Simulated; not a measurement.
## Collinear magnetic orders of TlFe2S2

Wanted: the moments of TlFe2S2 and the energy of each order that was tried.

Calculated with an electronic-structure code; LDA with U = 4.5 eV on Fe d; plane-wave spin-polarised DFT, collinear, default PAW files, self-consistent single point.

In doubt: warnings of the run leave room for a lower electronic state, so energies may not be the lowest and differences between runs may mislead.

## (1) The starting structure

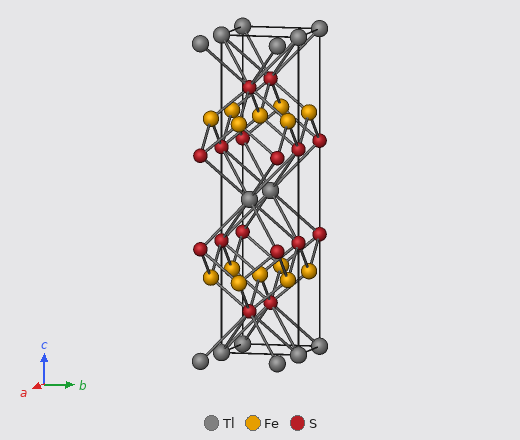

The cell as given, slightly off an axis (thallium grey, iron orange, sulfur red). 2×1×1 cells are drawn. This picture shows the conventional cell, with its axes. Some periodic images of atoms are drawn too.

Structure file:

```cif
data_structure
_symmetry_space_group_name_H-M 'P 1'
_symmetry_Int_Tables_number 1
_cell_length_a 7.7037
_cell_length_b 7.7037
_cell_length_c 7.7037
_cell_angle_alpha 152.776
_cell_angle_beta 152.776
_cell_angle_gamma 38.881
_cell_volume 95.51
loop_
_atom_site_label
_atom_site_type_symbol
_atom_site_fract_x
_atom_site_fract_y
_atom_site_fract_z
_atom_site_occupancy
Tl1 Tl 0.00000 0.00000 0.00000 1
Fe2 Fe 0.75000 0.25000 0.50000 1
Fe3 Fe 0.25000 0.75000 0.50000 1
S4 S 0.64728 0.64728 0.00000 1
S5 S 0.35272 0.35272 0.00000 1
```

## (2) Run 1 (ferro ++)

The density is converged from the given moments; the state reached depends on that start.

All moments start parallel, the simplest order.

Input file input.yaml:

```yaml
crystal:
  lattice:
    - [-1.813012, 1.813012, 7.264464]
    - [1.813012, -1.813012, 7.264464]
    - [1.813012, 1.813012, -7.264464]
  atoms:
    - { symbol: Tl, position: [0.0, 0.0, 0.0] }
    - { symbol: Fe, position: [0.75, 0.25, 0.5], spin: 4.0 }
    - { symbol: Fe, position: [0.25, 0.75, 0.5], spin: 4.0 }
    - { symbol: S, position: [0.647283, 0.647283, 0.0] }
    - { symbol: S, position: [0.352717, 0.352717, 0.0] }
magnetization:
  spin_polarized: true
kpoints:
  mp_grid: { grid: [10, 10, 10] }
hamiltonian:
  xc: lda
  hubbard:
    sites: [{ species: Fe, l: d, u_eff: 4.5 }]
    projectors: ortho-atomic
scf:
  occupations: { method: fermi_dirac, width: 0.1 }
checkpoint:
  write: ground.run
  compress: false
  write_wavefunctions: false
  write_every: 100000
```

Run with:

```console
> dft run input.yaml --threads 4 --pin off --max-ram 8192MiB --backend cpu --events-out ev --progress --plain --runs-dir out
```

Numbers of over 12 decimals in the logs are rounded to 6 here.

The program printed:

```text
basis.fft_grid_basis auto: the FFT boxes are laid along the combinations [[1, 0, 1], [0, 1, 1], [0, 0, 1]] of the cell's own vectors, 3.626, 3.626 and 7.704 Å long. The dense box has 25×25×54 points. Along the cell's own vectors, as sized, it would have 54×54×54, 4.67 times as many. Of the 16 symmetry operations that the crystal satisfies within crystal.symmetry.tolerance (time reversal apart; of a slab, those that k [...]
Engine: dft, aarch64-unknown-linux-gnu
Pseudopotentials: kind: paw
Pseudopotential: Tl, paw, valence charge 13, recommended cutoff 420 eV (normal), Tl.paw
Pseudopotential: Fe, paw, valence charge 16, recommended cutoff 420 eV (normal), Fe.paw
Pseudopotential: S, paw, valence charge 6, recommended cutoff 420 eV (normal), S.paw
Functional definition: SPW92
  exchange = slater_x
  correlation = pw_c
Crystal: 5 atoms, lattice volume = 95.514 Å³
Basis set: ecut = 420 eV, 1877 PW (Γ), FFT grids on a1+a3, a2+a3, a3
Bands: 39, of which v1, the nominal top of the filled ones, is band 29 counted from 1 (28 counted from 0)
Symmetry: 16 space group operations
Space group: I4/mmm (ITA 139), of the structure as read, at distance tolerance 4.6e-5 Å
Magnetic group: BNS 139.531 (UNI 1191), of the structure as read, at distance tolerance 4.6e-5 Å
k-points: 102 of 1000
Non-local potential: Tl, projectors of the file, l = 0: 2, l = 1: 2, l = 2: 2, l = 3: 1
Non-local potential: Fe, projectors of the file, l = 0: 3, l = 1: 2, l = 2: 3, l = 3: 1
Non-local potential: S, projectors of the file, l = 0: 2, l = 1: 2, l = 2: 2
PAW form: soft (Blöchl's): semilocal exchange-correlation on the pseudo side does not see the compensation charge
PAW frozen core: Tl, regenerated for the run's functional, and the local potential with it (the file was generated under x = pbe(κ = 0.804, μ = 0.219515), c = pbe(β = 0.066725))
PAW frozen core: Fe, regenerated for the run's functional, and the local potential with it (the file was generated under x = pbe(κ = 0.804, μ = 0.219515), c = pbe(β = 0.066725))
PAW frozen core: S, regenerated for the run's functional, and the local potential with it (the file was generated under x = pbe(κ = 0.804, μ = 0.219515), c = pbe(β = 0.066725))
PAW one-centre angular grid: Tl, 590 points (default); XC on 64 Gauss nodes
PAW one-centre angular grid: Fe, 590 points (default); XC on 64 Gauss nodes
PAW one-centre angular grid: S, 110 points (default); XC on 64 Gauss nodes
Initial density: superposition of atomic densities (chi_scale 0.1, normalization cell, long waves kept (reshape's long-wave potential 0.36 eV rms))
Starting moments: Σ|m| = 8 μB on 2 of 5 sites
Initial wavefunctions: pseudopotential atomic-orbital guess
Functional: x = slater, c = lda
iter 1 solved again at ethr=1.60e-3 eV; its pass at ethr=3.10e-3 eV (dr2=9.10e-1 eV) is discarded
SCF iter   1: F=—  HF=-21720.397644 eV  |F-HF|=—  |Δ(HF+E_count)|=         —  Δρ=3.12e-2 (↑1.95e-2 ↓3.12e-2)  dr2=9.13e-1  dr2_m=4.16e-1  M=7.001 μB ∫|m|=7.111 μB  β_m=0.30  ethr=1.60e-3  ⟨swp⟩=1.0  Hψ=40140  notcnv=0
preconditioner: auto → Kerker (q_TF=auto, 2.503 Å⁻¹)  [metal: Δε(μ)=0.011 eV  Ē_g=11.000 eV  σ=0.100 eV  W_gap=0.03  n_scr=24 (ndim 8)  ℏωp=24.3 eV  f_vac=0.000  D(μ)=2.44/eV (n_scr^D=12)]
spin=Collinear: Kerker preconditioning applied to the charge; magnetization (m = ρ↑ − ρ↓) channel mixes plain (no charge-response kernel on spin).
SCF iter   2: F=—  HF=-21720.750196 eV  |F-HF|=—  |Δ(HF+E_count)|=   3.53e-1  Δρ=2.20e-2 (↑1.76e-2 ↓2.20e-2)  dr2=4.83e-1  dr2_m=2.51e-1  M=6.998 μB ∫|m|=7.116 μB  β_m=0.30  ethr=1.60e-3  ⟨swp⟩=2.5  Hψ=12013  notcnv=0
SCF iter   3: F=—  HF=-21720.891409 eV  |F-HF|=—  |Δ(HF+E_count)|=   1.41e-1  Δρ=1.54e-2 (↑1.54e-2 ↓1.22e-2)  dr2=1.22e-1  dr2_m=1.42e-1  M=6.998 μB ∫|m|=7.126 μB  β_m=0.30  ethr=8.48e-4  ⟨swp⟩=2.0  Hψ=15083  notcnv=0  defer=211
SCF iter   4: F=—  HF=-21721.045572 eV  |F-HF|=—  |Δ(HF+E_count)|=   1.54e-1  Δρ=1.41e-2 (↑8.18e-3 ↓1.41e-2)  dr2=5.98e-2  dr2_m=1.02e-1  M=6.990 μB ∫|m|=7.090 μB  β_m=0.30  ethr=2.15e-4  ⟨swp⟩=2.3  Hψ=13891  notcnv=0  defer=233
SCF iter   5: F=—  HF=-21721.153931 eV  |F-HF|=—  |Δ(HF+E_count)|=   1.08e-1  Δρ=9.69e-3 (↑8.07e-3 ↓9.69e-3)  dr2=1.82e-2  dr2_m=6.50e-2  M=6.989 μB ∫|m|=7.093 μB  β_m=0.30  ethr=1.05e-4  ⟨swp⟩=2.0  Hψ=12231  notcnv=0  defer=241
SCF iter   6: F=—  HF=-21721.222790 eV  |F-HF|=—  |Δ(HF+E_count)|=   6.89e-2  Δρ=7.99e-3 (↑7.99e-3 ↓5.86e-3)  dr2=4.91e-3  dr2_m=4.15e-2  M=6.989 μB ∫|m|=7.092 μB  β_m=0.30  ethr=3.20e-5  ⟨swp⟩=2.0  Hψ=13268  notcnv=0  defer=241
SCF iter   7: F=—  HF=-21721.271379 eV  |F-HF|=—  |Δ(HF+E_count)|=   4.86e-2  Δρ=6.79e-3 (↑5.31e-3 ↓6.79e-3)  dr2=2.82e-3  dr2_m=3.17e-2  M=6.983 μB ∫|m|=7.078 μB  β_m=0.30  ethr=8.61e-6  ⟨swp⟩=2.1  Hψ=11708  notcnv=0  defer=241
SCF iter   8: F=—  HF=-21721.307626 eV  |F-HF|=—  |Δ(HF+E_count)|=   3.62e-2  Δρ=5.68e-3 (↑4.31e-3 ↓5.68e-3)  dr2=1.68e-3  dr2_m=2.18e-2  M=6.980 μB ∫|m|=7.072 μB  β_m=0.30  ethr=4.95e-6  ⟨swp⟩=2.1  Hψ=11480  notcnv=0  defer=239
Mixer restart at iter 8: flushing history
spin-set hold released at iteration 8 (site moments contracting): the magnetisation degrees of freedom join the quasi-Newton model from the next iteration; the mixer history was flushed
[...]
SCF 1 converged in 26 iterations: F = -21721.414531 eV  dr2 = 1.90e-8
  greatest PAW one-centre occupation: 1.006 electrons in one spin orbital (limit 2), on the Fe atom at site 2 (counted from 0), in its partial waves of l = 1
Following the negative reading down, search 1: the free energy F (with its fill's electron-count term) along its direction. At the converged state itself: F - F(close) = +1.746e-10 eV
  point 1 (+, 4.0e-4 eV away): F - F(close) = -5.406e-5 eV
  point 2 (+, 1.6e-3 eV away): F - F(close) = -2.158e-4 eV
  point 3 (+, 6.4e-3 eV away): F - F(close) = -8.818e-4 eV
  point 4 (+, 2.6e-2 eV away): F - F(close) = -3.671e-3 eV
  point 5 (+, 1.0e-1 eV away): F - F(close) = -1.510e-2 eV
  point 6 (+, 4.1e-1 eV away): F - F(close) = -5.564e-2 eV
  point 7 (+, 1.6e0 eV away): F - F(close) = -1.519e-1 eV
  point 8 (+, 6.6e0 eV away): F - F(close) = -1.583e-1 eV
  point 9 (+, 2.6e1 eV away): F - F(close) = +4.426e-1 eV
  point 10 (-, 4.1e-1 eV away): F - F(close) = -2.265e-3 eV
  point 11 (-, 1.6e0 eV away): F - F(close) = +1.054e-1 eV
Initial density: handed on by an earlier stage of this run
Starting moments: Σ|m| = 8 μB on 2 of 5 sites; this step starts from the density that it was given
Initial wavefunctions: those handed on with the density
[...]
preconditioner: auto → Kerker (q_TF=auto, 2.503 Å⁻¹)  [metal: Δε(μ)=0.008 eV  Ē_g=10.782 eV  σ=0.100 eV  W_gap=0.02  n_scr=24 (ndim 8)  ℏωp=24.3 eV  f_vac=0.000  D(μ)=1.38/eV (n_scr^D=2)]
spin=Collinear: Kerker preconditioning applied to the charge; magnetization (m = ρ↑ − ρ↓) channel mixes plain (no charge-response kernel on spin).
[...]
SCF iter   6: F=—  HF=-21721.684580 eV  |F-HF|=—  |Δ(HF+E_count)|=   1.12e-5  Δρ=1.77e-4 (↑1.77e-4 ↓1.76e-4)  dr2=1.57e-4  dr2_m=3.23e-7  M=6.682 μB ∫|m|=6.718 μB  β_m=0.95  ethr=4.22e-7  ⟨swp⟩=2.1  Hψ=9962  notcnv=0  defer=13
SCF iter   7: F=—  HF=-21721.684556 eV  |F-HF|=—  |Δ(HF+E_count)|=   2.44e-5  Δρ=4.29e-5 (↑2.71e-5 ↓4.29e-5)  dr2=7.41e-6  dr2_m=1.61e-7  M=6.681 μB ∫|m|=6.716 μB  β_m=0.98  ethr=2.75e-7  ⟨swp⟩=2.0  Hψ=9064  notcnv=0  defer=13
SCF iter   8: F=—  HF=-21721.684555 eV  |F-HF|=—  |Δ(HF+E_count)|=   1.32e-6  Δρ=2.80e-5 (↑1.35e-5 ↓2.80e-5)  dr2=1.71e-6  dr2_m=8.06e-8  M=6.681 μB ∫|m|=6.717 μB  β_m=0.99  ethr=1.30e-8  ⟨swp⟩=2.0  Hψ=10256  notcnv=0  defer=162
SCF iter   9: F=—  HF=-21721.684555 eV  |F-HF|=—  |Δ(HF+E_count)|=   1.08e-7  Δρ=6.63e-6 (↑6.43e-6 ↓6.63e-6)  dr2=1.71e-7  dr2_m=9.21e-10  M=6.681 μB ∫|m|=6.716 μB  β_m=0.96  ethr=2.99e-9  ⟨swp⟩=2.2  Hψ=9746  notcnv=0  defer=164
SCF iter  10: F=-21721.684554 eV  HF=-21721.684554 eV  |F-HF|=5.24e-10  |Δ(HF+E_count)|=   2.14e-8  Δρ=7.45e-7 (↑6.27e-7 ↓7.45e-7)  dr2=2.59e-9  dr2_m=7.41e-11  M=6.681 μB ∫|m|=6.716 μB  ethr=1.75e-10  ⟨swp⟩=6.5  Hψ=21294  notcnv=0
SCF 2 converged in 10 iterations: F = -21721.684554 eV  dr2 = 2.59e-9
The result is that of the SCF that stage 1 started: 0.27 eV lower in free energy than the state whose close was followed first; 26 iterations were spent on what was left
Symmetry: 4 space group operations
k-points: 282 of 1000
Initial density: read from a saved state, or passed on in memory by an earlier SCF of this step, an earlier step, the calling program or the single point that the run made first
Initial wavefunctions: those read from a saved state, or passed on in memory by an earlier step or the calling program
iter 1 solved again at ethr=4.61e-12 eV; its pass at ethr=1.75e-6 eV (dr2=2.63e-9 eV) is discarded
SCF iter   1: F=—  HF=-21721.684554 eV  |F-HF|=—  |Δ(HF+E_count)|=         —  Δρ=7.55e-7 (↑6.34e-7 ↓7.55e-7)  dr2=2.61e-9  dr2_m=7.73e-11  M=6.681 μB ∫|m|=6.716 μB  ethr=4.61e-12  ⟨swp⟩=1.0  Hψ=104042  notcnv=0
preconditioner: auto → Kerker (q_TF=auto, 2.503 Å⁻¹)  [metal: Δε(μ)=0.017 eV  Ē_g=10.699 eV  σ=0.100 eV  W_gap=0.04  n_scr=24 (ndim 8)  ℏωp=24.3 eV  f_vac=0.000  D(μ)=1.48/eV (n_scr^D=2)]
spin=Collinear: Kerker preconditioning applied to the charge; magnetization (m = ρ↑ − ρ↓) channel mixes plain (no charge-response kernel on spin).
SCF iter   2: F=—  HF=-21721.682782 eV  |F-HF|=—  |Δ(HF+E_count)|=   1.77e-3  Δρ=5.49e-4 (↑3.61e-4 ↓5.49e-4)  dr2=7.17e-4  dr2_m=1.59e-5  M=6.686 μB ∫|m|=6.721 μB  ethr=1.75e-6  ⟨swp⟩=4.3  Hψ=143000  notcnv=0
SCF iter   3: F=—  HF=-21721.684540 eV  |F-HF|=—  |Δ(HF+E_count)|=   1.76e-3  Δρ=5.35e-5 (↑4.20e-5 ↓5.35e-5)  dr2=4.03e-5  dr2_m=4.84e-7  M=6.680 μB ∫|m|=6.716 μB  ethr=1.75e-6  ⟨swp⟩=4.0  Hψ=86652  notcnv=0
SCF iter   4: F=—  HF=-21721.684555 eV  |F-HF|=—  |Δ(HF+E_count)|=   1.47e-5  Δρ=1.77e-5 (↑1.77e-5 ↓1.68e-5)  dr2=1.02e-6  dr2_m=5.36e-9  M=6.681 μB ∫|m|=6.717 μB  ethr=7.41e-8  ⟨swp⟩=3.0  Hψ=63159  notcnv=0
an SCF along what the orbitals of the run's state read of its open shells (or to have them read: on a GPU, or by another smearing), with 12 of the crystal's symmetry operations given up (282 k-points in place of 102), reached no lower state that the run goes on to. This is no proof of a minimum
SCF converged after 10 iterations
Magnetization: 6.6811 μB (31.8405 up, 25.1595 down)
Absolute magnetization: 6.7177 μB (∫|ρ↑−ρ↓|, with the PAW one-centre terms)
Spin contamination: 0.1257 ħ² per cell (⟨S²⟩ above its minimum at these occupations)
Per-site moments (μB) at R_I (Å): [(0.038112, 1.377592), (2.958598, 0.968644), (2.958598, 0.968644), (0.087302, 0.968644), (0.087302, 0.968644)]
Free energy (F): -21721.684554 eV
Harris-Foulkes:  -21721.684554 eV  (|F-HF|=5.24e-10)
Internal energy: -21721.634953 eV  (E = F + TS)
E sigma→0 (E₀):  -21721.659754 eV
Entropy (-TS):   -0.049601 eV (-9.920 meV/atom)
Fermi energy:    9.962413 eV
--- Per-component energies (eV) ---
  E_band       = -678.337092
  E_kinetic    = 1244.977139
  E_local      = -8890.732990  (includes V_loc(G=0)·N_el)
  E_nonlocal   = 843.948133
  E_hartree    = 3829.034151
  E_xc         = -653.268687
  E_vxc        = -618.414527  (∫ρ·V_xc dr)
  E_hubbard    = 3.531553  (on-site DFT+U / exact-exchange correction)
  E_vhub       = -23.273800  (the Hubbard potential's part of the band-sum identity)
  E_paw        = -13623.995722  (= ΣΔE_a)
  E_vpaw       = -892.912199  (= ΣTr[D̂ρ^β])
  E_aug_tail   = 0.001680  (compensation charges beyond the density's cutoff)
  E_ewald      = -4476.098116
  E_core_change = 0.967906  (= ΣΔE_core)
  E_smearing   = -0.049601  (= −TS)
  E_closure    = -0.000000  (closes the sum)
  Σ components = -21721.684554   (vs F -21721.684554, Δ=0.00e0)
--- Band table (eV; the first three rows and the last of 204) ---
  k-point 0 ↑: bands = [... 25 lower, 7.2403, 7.4472, 7.8855, 7.8855, 8.3333, 9.8455, 9.8455, 12.1760, ... 6 higher]
  k-point 1 ↑: bands = [... 25 lower, 6.7084, 7.1162, 7.4236, 8.1195, 8.5299, 9.4370, 10.1110, 12.6783, ... 6 higher]
  k-point 2 ↑: bands = [... 25 lower, 6.0324, 6.5212, 6.5638, 8.2859, 8.5499, 8.7698, 10.1334, 13.0948, ... 6 higher]
  k-point 101 ↓: bands = [... 25 lower, 10.8086, 11.1753, 11.7698, 12.9179, 12.9179, 13.3988, 13.4205, 13.4205, ... 6 higher]
Occupation matrices written to <dir>
```

The job ended after 2.4 min (4 threads of Arm Neoverse V2, shared host; peak memory 4.8 GiB; 9.5 min of CPU time).

In the SCF lines HF is the Harris–Foulkes energy and dr2 the Hartree energy of the density residual, in eV; the loop may stop once dr2 is under the threshold and the program's other checks hold. Hψ counts applications of the Hamiltonian.

Site moment by atom:

```
atom  site moment (μB)
 Tl1              0.04
 Fe2              2.96
 Fe3              2.96
  S4              0.09
  S5              0.09
```

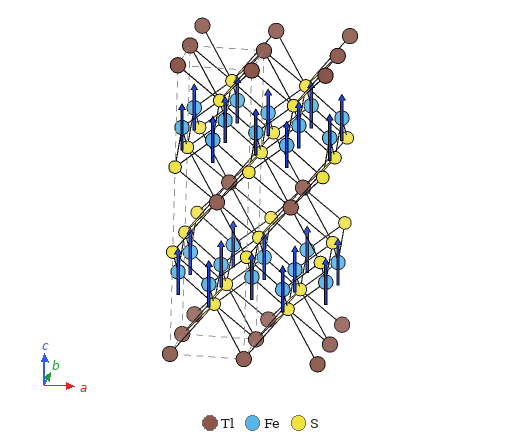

Site moment as arrows, the longest 2.96 μB. Up and down stand for the sign. Arrows give size and sign along the axis of quantisation, drawn up and down the page. 2×2×1 conventional cells are drawn. Some periodic images of atoms are drawn too.

The run ends ferromagnetic, with moments up to 2.96 μB.

## (3) Order 2, typed as antiferro +−

Now an order with opposed moments, at the same cutoff and smearing.

The shells start from the occupation matrices of the lowest run so far, in the hope that the orders share one orbital state.

Input file input.yaml:

```yaml
crystal:
  lattice:
    - [-1.813012, 1.813012, 7.264464]
    - [1.813012, -1.813012, 7.264464]
    - [1.813012, 1.813012, -7.264464]
  atoms:
    - { symbol: Tl, position: [0.0, 0.0, 0.0] }
    - { symbol: Fe, position: [0.75, 0.25, 0.5], spin: 4.0 }
    - { symbol: Fe, position: [0.25, 0.75, 0.5], spin: -4.0 }
    - { symbol: S, position: [0.647283, 0.647283, 0.0] }
    - { symbol: S, position: [0.352717, 0.352717, 0.0] }
magnetization:
  spin_polarized: true
kpoints:
  mp_grid: { grid: [10, 10, 10] }
hamiltonian:
  xc: lda
  hubbard:
    occupation_matrices:
      a1_more:
        matrix:
          - [0.982, 0.0, 0.0, 0.0, 0.0]
          - [0.0, 0.9762, 0.0, 0.0, 0.0]
          - [0.0, 0.0, 0.9762, 0.0, 0.0]
          - [0.0, 0.0, 0.0, 0.9872, 0.0]
          - [0.0, 0.0, 0.0, 0.0, 0.9817]
      a1_less:
        matrix:
          - [0.8623, 0.0, 0.0, 0.0, 0.0]
          - [0.0, 0.1448, 0.0, 0.0, 0.0]
          - [0.0, 0.0, 0.1448, 0.0, 0.0]
          - [0.0, 0.0, 0.0, 0.0911, 0.0]
          - [0.0, 0.0, 0.0, 0.0, 0.5952]
      a2_more:
        matrix:
          - [0.982, 0.0, 0.0, 0.0, 0.0]
          - [0.0, 0.9762, 0.0, 0.0, 0.0]
          - [0.0, 0.0, 0.9762, 0.0, 0.0]
          - [0.0, 0.0, 0.0, 0.9872, 0.0]
          - [0.0, 0.0, 0.0, 0.0, 0.9817]
      a2_less:
        matrix:
          - [0.8623, 0.0, 0.0, 0.0, 0.0]
          - [0.0, 0.1448, 0.0, 0.0, 0.0]
          - [0.0, 0.0, 0.1448, 0.0, 0.0]
          - [0.0, 0.0, 0.0, 0.0911, 0.0]
          - [0.0, 0.0, 0.0, 0.0, 0.5952]
    sites:
      - { site: 1, l: d, u_eff: 4.5, starting_ns: [{ spin: up, occupation_matrix: a1_more }, { spin: down, occupation_matrix: a1_less }] }
      - { site: 2, l: d, u_eff: 4.5, starting_ns: [{ spin: up, occupation_matrix: a2_less }, { spin: down, occupation_matrix: a2_more }] }
    projectors: ortho-atomic
scf:
  occupations: { method: fermi_dirac, width: 0.1 }
  lower_state_search: "off"
checkpoint:
  write: ground.run
  compress: false
  write_wavefunctions: false
  write_every: 100000
```

The program printed:

```text
[...]
Crystal: 5 atoms, lattice volume = 95.514 Å³
Basis set: ecut = 420 eV, 1877 PW (Γ), FFT grids on a1+a3, a2+a3, a3
Bands: 39, of which v1, the nominal top of the filled ones, is band 29 counted from 1 (28 counted from 0)
Symmetry: 8 space group operations
[...]
k-points: 102 of 1000 (time reversal used)
[...]
Starting moments: Σ|m| = 8 μB on 2 of 5 sites
Starting magnetic order: antiferromagnet; an inversion exchanges its spin sublattices: spin-degenerate at every k-point
[...]
SCF iter   1: F=—  HF=-21721.595141 eV  |F-HF|=—  |Δ(HF+E_count)|=         —  Δρ=6.32e-2 (↑6.32e-2 ↓6.32e-2)  dr2=4.29e0  dr2_m=2.38e0  M=0.000 μB ∫|m|=6.058 μB  β_m=0.30  ethr=3.10e-3  ⟨swp⟩=5.9  Hψ=30669  notcnv=0  defer=6
[...]
SCF iter  24: F=-21721.422755 eV  HF=-21721.422756 eV  |F-HF|=8.88e-9  |Δ(HF+E_count)|=   1.29e-8  Δρ=1.71e-6 (↑1.35e-6 ↓1.71e-6)  dr2=9.18e-9  dr2_m=3.86e-10  M=0.000 μB ∫|m|=6.092 μB  ethr=3.58e-11  ⟨swp⟩=2.1  Hψ=14712  notcnv=0
SCF 1 converged in 24 iterations: F = -21721.422755 eV  dr2 = 9.18e-9
[...]
No search for a lower state was made along the close's negative reading: the deck asks for none (scf.lower_state_search: off) (following: asked_to_warn; scf.lower_state_search in the input reference).
SCF converged after 24 iterations
an eigenvalue changed by more than its tolerance at an iteration that met the thresholds in force, so the SCF went on 2 times, its first undamped step at iteration 19: the last check found none over its tolerance
Magnetization: 0.0000 μB (28.5000 up, 28.5000 down)
Absolute magnetization: 6.0911 μB (∫|ρ↑−ρ↓|, with the PAW one-centre terms)
[...]
Per-site moments (μB) at R_I (Å): [(3.3912452841836926e-7, 1.377592), (2.745154, 0.968644), (-2.745152, 0.968644), (1.9253134508614227e-6, 0.968644), (1.9253134505879348e-6, 0.968644)]
Free energy (F): -21721.422755 eV
[...]
Internal energy: -21721.314470 eV  (E = F + TS)
E sigma→0 (E₀):  -21721.368613 eV
Entropy (-TS):   -0.108285 eV (-21.657 meV/atom)
Fermi energy:    10.167482 eV
[...]
--- Specified on-site occupations, and those of the state reported ---
  electrons in the specified blocks: 13.4830 specified, 13.5605 found
  site 1 (l=d) ↓: largest change of an orbital's occupation 0.0758; electrons 1.8382 specified, 1.9524 found; spectral distance 0.0844
  site 2 (l=d) ↑: largest change of an orbital's occupation 0.0758; electrons 1.8382 specified, 1.9524 found; spectral distance 0.0844
[...]
Occupation matrices written to <dir>
```

Elapsed: 32 s, on 4 threads; peak memory 0.86 GiB; 2.1 min of CPU time.

Site moment by atom:

```
atom  site moment (μB)
 Tl1              0.00
 Fe2              2.75
 Fe3             -2.75
  S4              0.00
  S5              0.00
```

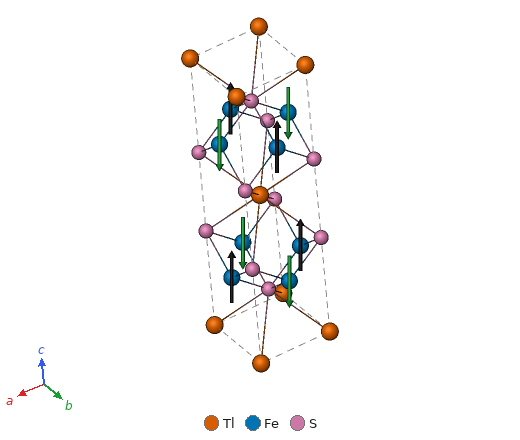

Site moment as arrows, the longest 2.75 μB. Up and down stand for the sign. Arrows give size and sign along the axis of quantisation, drawn up and down the page. The two directions have two colours. Some periodic images of atoms are drawn too.

The run ends antiferromagnetic, with moments up to 2.75 μB, 52.4 meV an atom above the first run in free energy.

(Part 1 of 2 ends here.)

[Logs and program files are shortened in this print: banners, set-up blocks, solver, clock and traceback lines can be left out without a mark of their own.]

[Logs are printed without paths, hosts, clocks, repeated set-up lines and the standing remarks that a program may print on its own settings, such as how far it seeks lower states.]

[Hosts, paths, dates, database ids (printed as entryN), source tags and the programs' standing remarks are cut or masked in the printed files.]

[Where a cell is said to come from a database of computed structures, the database is the Materials Project.]
